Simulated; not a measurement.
# The vacancy V_Br in CsBr (Pm-3m) at charge 0, part 2 of 2

Wanted: the geometry of V_Br at charge 0 in CsBr (Pm-3m), and the states that it brings. We take a cell of 54 host atoms with 1 Br taken out.

Plane-wave PAW DFT, PBEsol and r2SCAN; relaxation and single points of a defect supercell.

So far: Starting point; Geometry, PBEsol.

## (3) Single point

Level of this step: plane-wave PAW DFT, PBEsol; single point of a neutral defect supercell on the structure relaxed with PBEsol; PAW set soft_1.

The relaxed structure is kept and the sampling changed to a 2×2×2 shifted mesh. This run also reports how far each state near the gap is spread, and the spin density at the nuclei.

The sampling is now a 2×2×2 shifted mesh.

Input file q0_M1.point/input.yaml:

```yaml
crystal:
  checkpoint: "../q0_M1.relax.run"
  host: checkpoint
basis:
  ecutwfc: 420
  xc_grid: 2
hamiltonian:
  xc: pbesol
  pseudopotentials: { kind: paw, paw: { folder: soft_1 }, xc_functional: pbe }
kpoints:
  mp_grid: { grid: [2, 2, 2], shift: [0.5, 0.5, 0.5] }
magnetization:
  spin_polarized: true
  initial_magnetization: 1
  spin_locking: { lock_magnetization: hard }
scf:
  occupations: { method: fermi_dirac, width: 0.01 }
  max_iter: 60
output:
  forces: true
  eigenvalues: true
  charged_corrections:
    epsilon: 2.98
    static_epsilon: 12.13
    defect_position: [0.5, 0.5, 0.5]
  eigenstates: { localisation: true }
  populations: true
  efg: {}
checkpoint:
  read: "../q0_M1.relax.run"
  write: "../q0_M1.point.run"
  compress: false
  write_wavefunctions: false
  write_every: 100000
```

Command:

```console
$ dft run input.yaml --threads 4 --pin off --max-ram 15073MiB --backend cpu --events-out ev --progress --plain --runs-dir out
```

Numbers of over 12 decimals in the logs are rounded to 6 here.

What it wrote:

```text
[...]
crystal.checkpoint: the structure is that of <dir>, a `relax` run, at its step 3: its result, under pbesol at a charge of 0 e; 53 atoms read, 0 with a starting moment; crystal.structure_sha256 for this input is
Cs: output.efg is read without spin–orbit coupling, which moves field gradients at and beside such atoms by some per cent and up to a factor of two; PAW files take it under magnetization.noncollinear and magnetization.spin_orbit
[...]
Crystal: 53 atoms, lattice volume = 2061.928 Å³
Basis set: ecut = 420 eV, 40339 PW (Γ), exchange–correlation on 180×180×180 points (8 copies of the dense FFT grid, shifted against one another)
Bands: 266, of which v1, the nominal top of the filled ones, is band 213 counted from 1 (212 counted from 0)
Symmetry: 1 space group operations
[...]
k-points: 4 of 8 (time reversal used)
[...]
Stability of the state it starts from, as read at its close in the collinear treatment: not read negative (Ritz values of 1 − χ₀K, real part plus size of imaginary part, from 0.99 to 1.4, by its mixing steps under no symmetry); [...]
Starting moments: Σ|m| = 1 μB on 53 of 53 sites; this step starts from the density that it was given
[...]
iter 1 solved again at ethr=1.90e-7 eV; its pass at ethr=3.10e-3 eV (dr2=8.06e-4 eV) is discarded
[...]
SCF iter   5: F=-222060.892621 eV  HF=-222060.892621 eV  |F-HF|=6.40e-10  |Δ(HF+E_count)|=   1.27e-8  Δρ=1.12e-7 (↑1.12e-7 ↓1.01e-7)  dr2=6.12e-10  dr2_m=1.42e-10  M=1.000 μB ∫|m|=1.017 μB  ethr=4.62e-12  ⟨swp⟩=3.1  Hψ=4193  notcnv=0
SCF 1 converged in 5 iterations: F = -222060.892621 eV  dr2 = 6.12e-10
[...]
SCF converged after 5 iterations
Magnetization: 1.0000 μB (213.0000 up, 212.0000 down)
Absolute magnetization: 1.0168 μB (∫|ρ↑−ρ↓|, with the PAW one-centre terms)
[...]
Per-site moments (μB) at R_I (Å): [(0.00130376, 1.512252), (0.00164542, 1.509863), (0.000254979, 1.513721), [... 50 left out ...]
Free energy (F): -222060.892621 eV
[...]
Internal energy: -222060.892621 eV  (E = F + TS)
E sigma→0 (E₀):  -222060.892621 eV
Fermi energy:    7.415685 (↑ 7.634316, ↓ 5.418951) eV
[...]
--- Forces (eV/Å), atoms counted from 1 ---
  atom   1  Cs    -0.00035600    -0.00252644    -0.00230129
  atom   2  Br    -0.00161805     0.00068134     0.00156984
  [... 7 atoms left out ...]
  atom  10  Br    -0.00022064     0.00035000    -0.00144532
  [... 16 atoms left out ...]
  atom  27  Cs     0.00025670    -0.00177844     0.00038883
  atom  28  Cs     0.00201466    -0.00001574     0.00103371
  [... 3 atoms left out ...]
  atom  32  Cs    -0.00018297    -0.00266651     0.00183642
  atom  33  Br     0.00103042     0.00094903     0.00251960
  atom  34  Cs     0.00226143     0.00389099    -0.00032589
  [... 9 atoms left out ...]
  atom  44  Cs     0.00127601     0.00063274    -0.00076071
  [... 1 atom left out ...]
  atom  46  Cs     0.00197033    -0.00126245    -0.00263790
  [... 3 atoms left out ...]
  atom  50  Cs     0.00481690    -0.00072783    -0.00098489
  [... 1 atom left out ...]
  atom  52  Cs     0.00169005     0.00160261    -0.00038003
  [... 1 atom left out ...]
  max |Σ_I F_I| component: 2.66e-6 eV/Å
--- PAW observables at the nuclei: V_zz in 10²¹ V/m², potentials from the cell's mean, atoms counted from 1 ---
  [... 18 lines on atoms farther from the defect left out ...]
  atom  10  Br V_zz =    +0.526048   η = 0.0111   by run symmetry: allowed
            electrostatic potential = -4908.000782 V   contact ρ = 300927.754208 e/Å³   contact ρ_s (e/Å³): all electrons +0.317413, valence +0.318768
  [... 32 lines on atoms farther from the defect left out ...]
  atom  27  Cs V_zz =    +1.586029   η = 0.0060   by run symmetry: allowed
[...]
atom  28  Cs V_zz =    +1.562187   η = 0.0290   by run symmetry: allowed
[...]
atom  32  Cs V_zz =    +1.549021   η = 0.0488   by run symmetry: allowed
[...]
atom  33  Br V_zz =    +0.530836   η = 0.0208   by run symmetry: allowed
[...]
atom  34  Cs V_zz =    +1.577850   η = 0.0209   by run symmetry: allowed
[...]
atom  44  Cs V_zz =    +1.602456   η = 0.0280   by run symmetry: allowed
[...]
atom  46  Cs V_zz =    +1.561932   η = 0.0340   by run symmetry: allowed
[...]
atom  50  Cs V_zz =    +1.614231   η = 0.0426   by run symmetry: allowed
[...]
atom  52  Cs V_zz =    +1.574845   η = 0.0275   by run symmetry: allowed
[...]
--- Band table (eV; the first three rows and the last of 8) ---
[...]
[... further k-points left out ...]
--- Löwdin populations: 53 sites ---
  site symbol       q [e]    m [muB]
     0     Cs      8.2487     0.0032
     1     Br      7.6668     0.0014
  [... 7 atoms left out ...]
     9     Br      7.6709     0.0076
  [... 16 atoms left out ...]
    26     Cs      8.2874     0.0678
    27     Cs      8.2871     0.0675
  [... 3 atoms left out ...]
    31     Cs      8.2867     0.0670
    32     Br      7.6709     0.0076
    33     Cs      8.2875     0.0679
  [... 9 atoms left out ...]
    43     Cs      8.2872     0.0676
  [... 1 atom left out ...]
    45     Cs      8.2872     0.0675
  [... 3 atoms left out ...]
    49     Cs      8.2874     0.0679
  [... 1 atom left out ...]
    51     Cs      8.2872     0.0676
  [... 1 atom left out ...]
  spilling = 0.006160 (of n_electrons = 425.000000)
```

It took 6.2 min on 4 threads of Arm Neoverse V2, shared host; peak memory 9.7 GiB; 22 min of CPU time.

In the SCF lines HF is the Harris–Foulkes energy and dr2 the Hartree energy of the density residual, in eV; the loop may stop once dr2 is under the threshold and the program's other checks hold. Hψ counts applications of the Hamiltonian.

Under PBEsol at a 2×2×2 shifted mesh the largest force component on this structure is 0.00 eV/Å.

From eigenstates.tsv, first k-point; energies on the run's zero. The participation number counts the atoms that a state is spread over, of 53; bands count from 0.

| spin | band | energy (eV) | occupation | participation | largest share on | share |
| --- | --- | --- | --- | --- | --- | --- |
| down | 206 | 3.007 | 1.00 | 22.8 | Br16 | 0.08 |
| down | 207 | 3.014 | 1.00 | 26.0 | Br49 | 0.06 |
| down | 208 | 3.015 | 1.00 | 25.6 | Br12 | 0.06 |
| down | 209 | 3.015 | 1.00 | 25.0 | Br16 | 0.07 |
| down | 210 | 3.071 | 1.00 | 28.8 | Br16 | 0.04 |
| down | 211 | 3.071 | 1.00 | 28.7 | Br43 | 0.04 |
| down | 212 | 7.760 | 0.00 | 19.9 | Cs34 | 0.08 |
| down | 213 | 8.258 | 0.00 | 46.9 | Cs7 | 0.03 |
| down | 214 | 8.258 | 0.00 | 46.9 | Cs3 | 0.03 |
| down | 215 | 8.324 | 0.00 | 43.4 | Cs27 | 0.05 |
| down | 216 | 8.571 | 0.00 | 39.3 | Cs23 | 0.04 |
| up | 207 | 3.013 | 1.00 | 26.3 | Br49 | 0.05 |
| up | 208 | 3.014 | 1.00 | 25.5 | Br12 | 0.06 |
| up | 209 | 3.014 | 1.00 | 25.0 | Br16 | 0.07 |
| up | 210 | 3.070 | 1.00 | 28.8 | Br39 | 0.04 |
| up | 211 | 3.070 | 1.00 | 28.7 | Br43 | 0.04 |
| up | 212 | 7.071 | 1.00 | 12.6 | Cs34 | 0.10 |
| up | 213 | 8.198 | 0.00 | 50.2 | Cs27 | 0.04 |
| up | 214 | 8.239 | 0.00 | 46.8 | Cs27 | 0.03 |
| up | 215 | 8.239 | 0.00 | 46.8 | Cs27 | 0.03 |
| up | 216 | 8.541 | 0.00 | 39.2 | Cs28 | 0.05 |
| up | 217 | 8.541 | 0.00 | 39.2 | Cs34 | 0.05 |

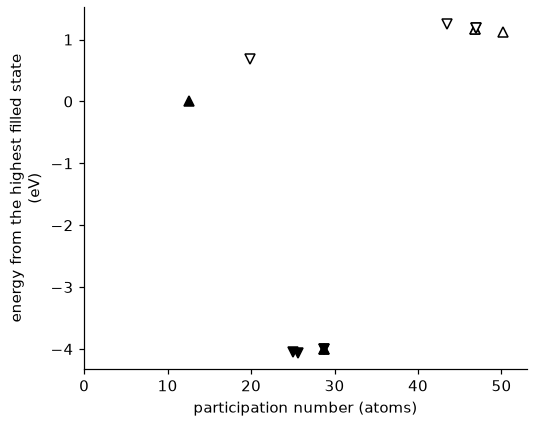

States next to the filling edge at the first k-point: energy against spread. Filled marks are occupied, open marks empty; triangles up and down are the spins.

Under PBEsol at the first k-point of a 2×2×2 shifted mesh, the highest filled state is spin up, spread over 13 of 53 atoms, and the lowest empty one, 0.69 eV above it, is spin down, spread over 20 of 53 atoms.

Löwdin populations of the atoms near the centre, and their excess over far atoms of the same element, which can also hold differences between inequivalent host sites (the log counts sites from 0):

| atom | distance from the centre (Å) | electrons | excess |
| --- | --- | --- | --- |
| Cs34 | 3.69 | 8.287 | 0.040 |
| Cs27 | 3.69 | 8.287 | 0.040 |
| Cs28 | 3.69 | 8.287 | 0.040 |
| Cs32 | 3.69 | 8.287 | 0.040 |
| Cs50 | 3.70 | 8.287 | 0.040 |
| Cs52 | 3.70 | 8.287 | 0.040 |
| Cs44 | 3.70 | 8.287 | 0.040 |
| Cs46 | 3.70 | 8.287 | 0.040 |

The atoms' spheres hold 0.19 of the 1 μB, none over 0.02 μB.

Contact couplings A = (2/3) μ0 ge μB gN μN ρs / (2S h), for each element's most abundant magnetic isotope:

| atom | isotope | distance from the centre (Å) | contact spin density (e/Å³) | A (MHz) |
| --- | --- | --- | --- | --- |
| Cs50 | 133Cs | 3.70 | 1.73 | 150.9 |
| Cs34 | 133Cs | 3.69 | 1.72 | 150.9 |
| Cs52 | 133Cs | 3.70 | 1.72 | 150.5 |
| Cs27 | 133Cs | 3.69 | 1.72 | 150.5 |
| Cs28 | 133Cs | 3.69 | 1.72 | 150.4 |
| Cs46 | 133Cs | 3.70 | 1.72 | 150.3 |
| Cs44 | 133Cs | 3.70 | 1.72 | 150.2 |
| Cs32 | 133Cs | 3.69 | 1.70 | 149.0 |
| Br45 | 79Br | 4.24 | 0.318 | 52.9 |
| Br33 | 79Br | 4.23 | 0.318 | 52.9 |

## (4) Levels and charges at this geometry, r2SCAN

r2SCAN on the same structure is run to see how far the result rests on the functional, though not on the errors that semilocal functionals share; the sampling changes too, to one point at (¼, ¼, ¼), so differences hold both changes. This run also reports how far each state near the gap is spread, and the spin density at the nuclei.

The sampling is now one point at (¼, ¼, ¼).

Input file q0_M1.r2scan/input.yaml:

```yaml
crystal:
  checkpoint: "../q0_M1.relax.run"
  host: checkpoint
basis:
  ecutwfc: 500
  xc_grid: 2
hamiltonian:
  xc: r2scan
  pseudopotentials: { kind: paw, paw: { folder: soft_1 } }
kpoints:
  mp_grid: { grid: [1, 1, 1], shift: [0.25, 0.25, 0.25] }
magnetization:
  spin_polarized: true
  initial_magnetization: 1
  spin_locking: { lock_magnetization: hard }
scf:
  occupations: { method: fermi_dirac, width: 0.01 }
  max_iter: 60
output:
  forces: true
  eigenvalues: true
  charged_corrections:
    epsilon: 2.98
    static_epsilon: 12.13
    defect_position: [0.5, 0.5, 0.5]
  eigenstates: { localisation: true }
  populations: true
  efg: {}
checkpoint:
  write: "../q0_M1.r2scan.run"
  compress: false
  write_wavefunctions: false
  write_every: 100000
```

What it wrote:

```text
[...]
Warning: This run holds its total moment fixed (magnetization.spin_locking.lock_magnetization: hard) and mixes its density by anderson or broyden (scf.mixing.algorithm, typed or taken by auto). [...]
[...]
Crystal: 53 atoms, lattice volume = 2061.928 Å³
Basis set: ecut = 500 eV, 52299 PW (Γ), exchange–correlation on 192×192×192 points (8 copies of the dense FFT grid, shifted against one another)
Bands: 266, of which v1, the nominal top of the filled ones, is band 213 counted from 1 (212 counted from 0)
Symmetry: 1 space group operations
[...]
k-points: 1
[...]
Starting moments: Σ|m| = 1 μB on 53 of 53 sites
[...]
atom  50  Cs V_zz =    +1.838925   η = 0.0382   by run symmetry: allowed
[...]
atom  52  Cs V_zz =    +1.745525   η = 0.0280   by run symmetry: allowed
[...]
--- Band table (eV) ---
[...]
--- Löwdin populations: 53 sites ---
  site symbol       q [e]    m [muB]
     0     Cs      8.2311     0.0015
     1     Br      7.6981     0.0012
  [... 7 atoms left out ...]
     9     Br      7.7018     0.0074
  [... 16 atoms left out ...]
    26     Cs      8.2656     0.0612
    27     Cs      8.2673     0.0629
  [... 3 atoms left out ...]
    31     Cs      8.2669     0.0623
    32     Br      7.7018     0.0074
    33     Cs      8.2677     0.0633
  [... 9 atoms left out ...]
    43     Cs      8.2674     0.0629
  [... 1 atom left out ...]
    45     Cs      8.2673     0.0629
  [... 3 atoms left out ...]
    49     Cs      8.2676     0.0633
  [... 1 atom left out ...]
    51     Cs      8.2654     0.0610
  [... 1 atom left out ...]
  spilling = 0.005367 (of n_electrons = 425.000000)
[key lines of the parts left out:]
SCF converged after 14 iterations
Magnetization: 1.0000 μB (213.0000 up, 212.0000 down)
Free energy (F): -226242.799313 eV
Fermi energy:    7.663567 (↑ 7.889072, ↓ 5.494146) eV
```

Elapsed: 3.6 min, on 4 threads; peak memory 7 GiB.

Under r2SCAN at one point at (¼, ¼, ¼) the largest force component on this structure is 0.04 eV/Å.

Under r2SCAN at one point at (¼, ¼, ¼), the highest filled state is spin up, spread over 11 of 53 atoms, and the lowest empty one, 0.97 eV above it, is spin down, spread over 14 of 53 atoms.

The atoms' spheres hold 0.19 of the 1 μB, none over 0.02 μB.

Contact couplings A = (2/3) μ0 ge μB gN μN ρs / (2S h), for each element's most abundant magnetic isotope:

| atom | isotope | distance from the centre (Å) | contact spin density (e/Å³) | A (MHz) |
| --- | --- | --- | --- | --- |
| Cs34 | 133Cs | 3.69 | 1.46 | 127.8 |
| Cs50 | 133Cs | 3.70 | 1.46 | 127.7 |
| Cs28 | 133Cs | 3.69 | 1.46 | 127.3 |
| Cs44 | 133Cs | 3.70 | 1.45 | 127.1 |
| Cs46 | 133Cs | 3.70 | 1.45 | 127.1 |

From the caveats of place-levels on the PBEsol run of this state at a 2×2×2 shifted mesh, each cut to its opening words:

- charge 0 (1 μB): flagged: stability check not made

## (5) Results

| Item | Value |
| --- | --- |
| charge | 0 |
| total moment | 1.00 μB, locked in the input |
| energy gained in the first finished relaxation of this state as set up | 0.09 eV, from the randomly displaced start |
| largest displacement from the ideal sites (PBEsol) | 0.02 Å |
| atoms nearest to the centre (PBEsol) | Cs 3.69, Cs 3.69, Cs 3.69, Cs 3.69, Cs 3.70, Cs 3.70, Cs 3.70, Cs 3.70 Å |
| highest filled state at the first k-point (PBEsol, 2×2×2 shifted mesh) | spin up, spread over 13 of 53 atoms |
| lowest empty state at the first k-point (PBEsol, 2×2×2 shifted mesh) | 0.69 eV above it, spin down, spread over 20 of 53 atoms |
| largest contact hyperfine coupling (PBEsol, 2×2×2 shifted mesh) | 151 MHz (133Cs, Cs50) |
| highest filled state at the first k-point (r2SCAN, one point at (¼, ¼, ¼)) | spin up, spread over 11 of 53 atoms |
| lowest empty state at the first k-point (r2SCAN, one point at (¼, ¼, ¼)) | 0.97 eV above it, spin down, spread over 14 of 53 atoms |
| largest contact hyperfine coupling (r2SCAN, one point at (¼, ¼, ¼)) | 128 MHz (133Cs, Cs34) |

What this shows: At charge 0 the cell relaxes by 0.09 eV from its start (a figure that depends in part on that start) in its first finished relaxation; after the last one (PBEsol) atoms stand up to 0.02 Å from the ideal sites; at the first k-point (PBEsol, 2×2×2 shifted mesh) the highest filled state is spread over 13 of 53 atoms and the lowest empty one lies 0.69 eV above it. place-levels (PBEsol) holds charge 0 at 1 μB, and puts (+1/0) at 3.83 eV and (0/−1) at 4.56 eV (with band filling) above the valence top, with a gap of 4.45 eV. The energy fell by 0.090 eV from the randomly displaced start; against the sites as typed, Cs32 ends farthest off, by 0.02 Å, once the mean shift is taken out. What this leaves open (PBEsol results): PBEsol makes the gap too small and tends to spread out bound carriers; spin–orbit coupling, which can matter with heavy atoms, is left out.

[Logs are printed without paths, hosts, clocks, repeated set-up lines and the standing remarks that a program may print on its own settings, such as how far it seeks lower states.]

[Hosts, paths, dates, database ids (printed as entryN), source tags and the programs' standing remarks are cut or masked in the printed files.]

[A defect's name tells the site on which it was built; relaxed atoms can leave that site.]

[For some hosts the program warned that the k-mesh of the response run may be too coarse for force constants and the static dielectric constant; such warnings are not shown here.]
